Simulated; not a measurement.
# Single-point calculation, with input and output: Ga2O3

- system: Ga2O3 (P1, 10 atoms in the cell)
- method: DFT PBE, scalar-relativistic, plane waves, PAW, no spin polarisation

The structure derives from a Materials Project entry. It belongs to a series of runs on one base structure; here: all atoms moved at random, sigma 0.02 A a component. Figures and captions count atoms from 1; the log counts them from 0 in places.

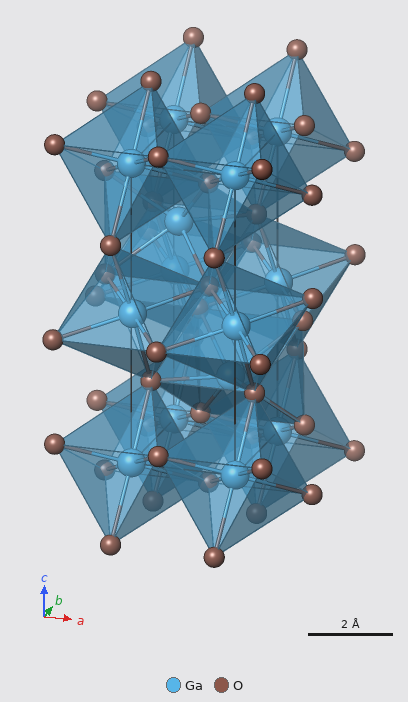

**Figure 1.** The structure (polyhedral view of the reduced cell, seen slightly off an axis; polyhedra are completed across the faces of the cell). An atom can appear more than once, as a periodic image.

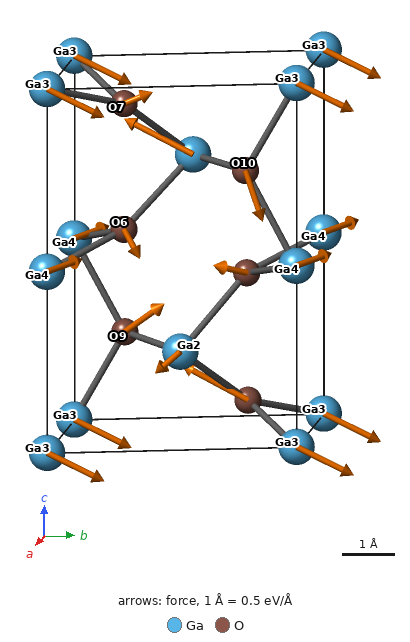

**Figure 2.** Forces on the atoms as orange arrows (ball-and-stick view of the reduced cell, seen slightly off an axis; atoms are numbered from 1 in the order of the input). The largest act on Ga1 (0.77 eV/Å); O8 (0.74 eV/Å); Ga3 (0.63 eV/Å); O9 (0.54 eV/Å), among others. The geometry is not a stationary point of this energy.

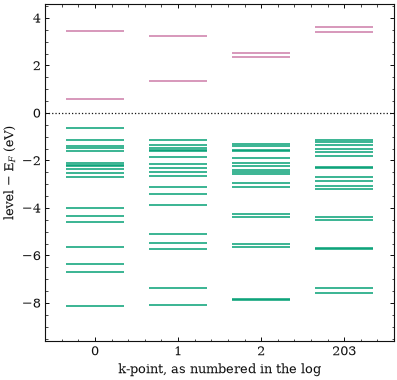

**Figure 3.** Kohn–Sham levels near the Fermi level (dotted) at the few k-points that the log prints; levels within 0.02 eV of each other stand side by side. Among these points the highest filled and lowest empty levels are 1.22 eV apart; the gap on the full mesh, 1.20 eV, has an edge at a point that isn't printed.

The input that produced these results follows, with the program's output.

Input:
```yaml
crystal:
  lattice:
    - [1.4075619356, -4.6925418789, 0.0]
    - [1.4075619356, 4.6925418789, 0.0]
    - [0.0, 0.0, 7.3141486132]
  atoms:
    - { symbol: Ga, position: [0.2509222581, 0.748348565, 0.7448275727] }
    - { symbol: Ga, position: [0.7554885952, 0.2496275641, 0.2482862777] }
    - { symbol: Ga, position: [-0.0016476581, -0.0004704588, 0.00145461] }
    - { symbol: Ga, position: [-0.0123588905, -0.0114672622, 0.5001622637] }
    - { symbol: O, position: [0.3740189827, 0.6453809261, 0.4251629357] }
    - { symbol: O, position: [0.6288165149, 0.3611176674, 0.5780697242] }
    - { symbol: O, position: [0.6340530007, 0.3666498395, 0.9231124179] }
    - { symbol: O, position: [0.3669988862, 0.6315743412, 0.0761863521] }
    - { symbol: O, position: [0.1104195918, 0.8978667597, 0.2484359443] }
    - { symbol: O, position: [0.893288719, 0.111372058, 0.7543019017] }
basis:
  ecutwfc: 420
kpoints:
  mp_grid: { grid: [10, 10, 4] }
hamiltonian:
  xc: pbe
scf:
  occupations: { method: gaussian, width: 0.05 }
output:
  forces: true
  stress: true
  eigenvalues: true
```

Launched with:
```bash
dft run input.yaml --threads 2 --pin off --max-ram 5120MiB --backend cpu --events-out ev --progress --plain --runs-dir out
```

Output:
```
Engine: dft, aarch64-unknown-linux-gnu
Pseudopotentials: kind: paw
Pseudopotential: Ga, paw, valence charge 13, recommended cutoff 420 eV (normal), Ga.paw
Pseudopotential: O, paw, valence charge 6, recommended cutoff 420 eV (normal), O.paw
Functional definition: PBE
  parameter kappa = 0.804
  parameter beta = 0.06672455060314922
  exchange = pbe_x(kappa = kappa, mu = beta*pi^2/3)
  correlation = pbe_c(beta = beta)
Crystal: 10 atoms, lattice volume = 96.621 Å³
Basis set: ecut = 420 eV, 1895 PW (Γ), exchange–correlation on 72×72×100 points (8 copies of the dense FFT grid, shifted against one another)
Bands: 54, of which v1, the nominal top of the filled ones, is band 44 counted from 1 (43 counted from 0)
Symmetry: 1 space group operations
Space group: P1 (ITA 1), of the structure as read, at distance tolerance 4.6e-5 Å
k-points: 204 of 400 (time reversal used)
Non-local potential: Ga, projectors of the file, l = 0: 2, l = 1: 2, l = 2: 3, l = 3: 1
Non-local potential: O, projectors of the file, l = 0: 2, l = 1: 2, l = 2: 1
PAW form: soft (Blöchl's): semilocal exchange-correlation on the pseudo side does not see the compensation charge
PAW one-centre angular grid: Ga, 590 points (default); XC on 64 Gauss nodes
PAW one-centre angular grid: O, 110 points (default); XC on 64 Gauss nodes
Initial density: superposition of atomic densities (neutral atoms: chi_scale 0, normalization atom), corrected by the library's trained network
Initial wavefunctions: pseudopotential atomic-orbital guess
Functional: x = pbe(κ = 0.804, μ = 0.2195149727645171), c = pbe(β = 0.06672455060314922)
SCF iter   1: F=—  HF=-18537.211485 eV  |F-HF|=—  |Δ(HF+E_count)|=         —  Δρ=2.38e-3  dr2=3.19e-3  ethr=1.77e-3  ⟨swp⟩=6.1  Hψ=39453  notcnv=0  defer=131
preconditioner: auto → Resta (q_TF=auto, 2.686 Å⁻¹)  ε∞=5.1  [insulator: Δε(μ)=1.219 eV  Ē_g=17.523 eV  σ=0.050 eV  W_gap=1.00  n_scr=30 (ndim 8)  ℏωp=35.4 eV  f_vac=0.001  D(μ)=0.00/eV (n_scr^D=0)  ε∞_Penn≈5.1]
SCF iter   2: F=—  HF=-18537.211577 eV  |F-HF|=—  |Δ(HF+E_count)|=   9.23e-5  Δρ=1.28e-3  dr2=8.88e-4  ethr=3.63e-6  ⟨swp⟩=2.0  Hψ=19752  notcnv=0  defer=424
SCF iter   3: F=—  HF=-18537.211939 eV  |F-HF|=—  |Δ(HF+E_count)|=   3.61e-4  Δρ=2.12e-4  dr2=5.68e-5  ethr=1.01e-6  ⟨swp⟩=2.0  Hψ=13601  notcnv=0  defer=263
automatic band count: iteration 3 solves 53 bands in place of 54: the levels show a gap, and the empty bands left out lie too high to hold charge; the band table lists the bands solved (type scf.n_extra_bands for more)
SCF iter   4: F=—  HF=-18537.211959 eV  |F-HF|=—  |Δ(HF+E_count)|=   2.07e-5  Δρ=8.81e-5  dr2=6.16e-6  ethr=6.45e-8  ⟨swp⟩=2.1  Hψ=17259  notcnv=0  defer=263
SCF iter   5: F=—  HF=-18537.211958 eV  |F-HF|=—  |Δ(HF+E_count)|=   1.48e-6  Δρ=2.96e-5  dr2=8.85e-7  ethr=7.00e-9  ⟨swp⟩=2.0  Hψ=17997  notcnv=0  defer=263
SCF iter   6: F=-18537.211958 eV  HF=-18537.211958 eV  |F-HF|=3.04e-8  |Δ(HF+E_count)|=   9.25e-8  Δρ=8.56e-6  dr2=7.66e-8  ethr=1.14e-10  ⟨swp⟩=8.0  Hψ=51705  notcnv=0
SCF 1 converged in 6 iterations: F = -18537.211958 eV  dr2 = 7.66e-8
  greatest PAW one-centre occupation: 0.998 electrons in one spin orbital (limit 2), on the Ga atom at site 2 (counted from 0), in its partial waves of l = 2
SCF converged after 6 iterations
Free energy (F): -18537.211958 eV
Harris-Foulkes:  -18537.211958 eV  (|F-HF|=3.04e-8)
Internal energy: -18537.211958 eV  (E = F + TS)
E sigma→0 (E₀):  -18537.211958 eV
Fermi energy:    10.558874 eV
--- Per-component energies (eV) ---
  E_band       = 12.335003
  E_kinetic    = 1517.240917
  E_local      = -8247.019708  (includes V_loc(G=0)·N_el)
  E_nonlocal   = 2022.947373
  E_hartree    = 3719.838292
  E_xc         = -711.055540
  E_vxc        = -788.773554  (∫ρ·V_xc dr)
  E_paw        = -8946.378228  (= ΣΔE_a)
  E_vpaw       = -1931.757466  (= ΣTr[D̂ρ^β])
  E_aug_tail   = 0.014183  (compensation charges beyond the density's cutoff)
  E_ewald      = -7892.799247
  E_smearing   = -0.000000  (= −TS)
  E_closure    = 0.000000  (closes the sum)
  Σ components = -18537.211958   (vs F -18537.211958, Δ=0.00e0)
--- Forces (eV/Å), atoms counted from 1 ---
  atom   1  Ga     0.07348669     0.70318413     0.31097579
  atom   2  Ga     0.00197582     0.25402426    -0.23301727
  atom   3  Ga     0.03745290    -0.56536044    -0.27026656
  atom   4  Ga     0.39999656    -0.27550175     0.04657473
  atom   5  O     -0.22765995     0.29190679     0.11640860
  atom   6  O     -0.08456613    -0.17696777    -0.27101984
  atom   7  O      0.02020068    -0.28524138     0.12519172
  atom   8  O     -0.04320503     0.65515451     0.33989884
  atom   9  O     -0.09814166    -0.41407147     0.32557198
  atom  10  O     -0.07952870    -0.18712929    -0.49032233
  max |Σ_I F_I| component: 1.12e-5 eV/Å
--- Stress (GPa, compression-positive) ---
        1.242225      -0.208806       0.787333
       -0.208806       1.062869      -0.584656
        0.787333      -0.584657       0.931882
  P = ⅓ Tr σ = 1.0790 GPa (10.790 kbar)
--- Band table (eV; the first three rows and the last of 204) ---
  k-point 0: bands = ["-9.5213", "-8.4127", "-8.2752", "-7.6466", "-7.4817", "-6.9432", "-4.0302", "-3.8989", "-3.8878", "-3.8506", "-3.8260", "-3.8095", "-3.7639", "-3.6809", "-3.6624", "-3.6163", "-3.5474", "-3.4427", "-3.3854", "-3.2793", "-3.2584", "-3.2080", "-3.1906", "-3.0552", "-2.9789", "-2.6388", "2.4180", "3.8496", "4.1802", "4.9309", "5.9458", "6.2085", "6.5383", "7.8445", "8.0222", "8.1825", "8.3115", "8.3587", "8.4450", "8.9383", "9.0921", "9.1835", "9.4004", "9.9390", "11.1601", "14.0223", "15.8395", "17.1243", "17.7130", "18.3495", "19.5845", "19.7282", "19.7691"]
  k-point 1: bands = ["-9.4322", "-8.7828", "-7.9788", "-7.6669", "-7.4277", "-6.9852", "-4.0301", "-3.9141", "-3.8570", "-3.8500", "-3.8222", "-3.8086", "-3.7639", "-3.6955", "-3.6825", "-3.6574", "-3.5189", "-3.4436", "-3.3617", "-3.2634", "-3.2576", "-3.1907", "-3.1624", "-3.0554", "-2.9789", "-2.6957", "2.4674", "3.1989", "4.8210", "5.0848", "5.4647", "6.6661", "7.1609", "7.4313", "7.8915", "8.0554", "8.2290", "8.3984", "8.6958", "8.9596", "9.0009", "9.0904", "9.2126", "9.4053", "11.8942", "13.7873", "15.8790", "17.1764", "17.5558", "18.5292", "19.4355", "19.5580", "19.9050"]
  k-point 2: bands = ["-9.2199", "-9.1202", "-7.8261", "-7.7082", "-7.3443", "-7.0480", "-4.0301", "-3.9206", "-3.8509", "-3.8229", "-3.8176", "-3.8071", "-3.7638", "-3.7365", "-3.6882", "-3.6828", "-3.5028", "-3.4441", "-3.3452", "-3.2588", "-3.2552", "-3.1909", "-3.0832", "-3.0507", "-2.9789", "-2.7784", "2.6599", "2.7290", "4.9078", "5.0429", "6.1795", "6.3000", "7.4563", "7.6212", "7.9739", "8.0686", "8.1487", "8.3344", "8.4462", "8.6556", "8.9454", "8.9920", "9.1597", "9.2385", "12.8986", "13.0616", "16.2943", "16.4807", "18.2032", "18.3240", "19.3709", "19.3904", "19.9798"]
  k-point 203: bands = ["-8.6981", "-8.4873", "-8.4205", "-8.2151", "-7.5070", "-7.2315", "-4.0266", "-3.9084", "-3.8612", "-3.8494", "-3.8159", "-3.8020", "-3.7649", "-3.7585", "-3.6947", "-3.6757", "-3.5027", "-3.4456", "-3.3666", "-3.2602", "-3.2488", "-3.1887", "-3.0928", "-3.0007", "-2.9801", "-2.7616", "2.9774", "3.2006", "4.8087", "4.8564", "6.0629", "6.1954", "7.3499", "7.4700", "7.6806", "7.8460", "8.2194", "8.2871", "8.7608", "8.9290", "9.0555", "9.1962", "9.3421", "9.4204", "13.9504", "14.1598", "15.4223", "15.5213", "16.6816", "16.8444", "20.6648", "20.6791", "21.1431"]
```

Results in brief:

| quantity | value |
| --- | --- |
| outcome | converged |
| space group (tolerance 0.01 Å) | P1 (1) |
| electrons treated | 88 |
| free energy | −18537.2120 eV |
| Fermi energy | 10.559 eV |
| gap on the k-point mesh | 1.20 eV |
| pressure | 1.08 GPa |
| largest force (length of the vector) | 0.772 eV/Å |
| hardware | 2 threads of Arm Neoverse V2, 24 GiB of memory available, shared host |
| wall time | 41 s (CPU time 81 s) |
| peak memory | 0.92 GiB |
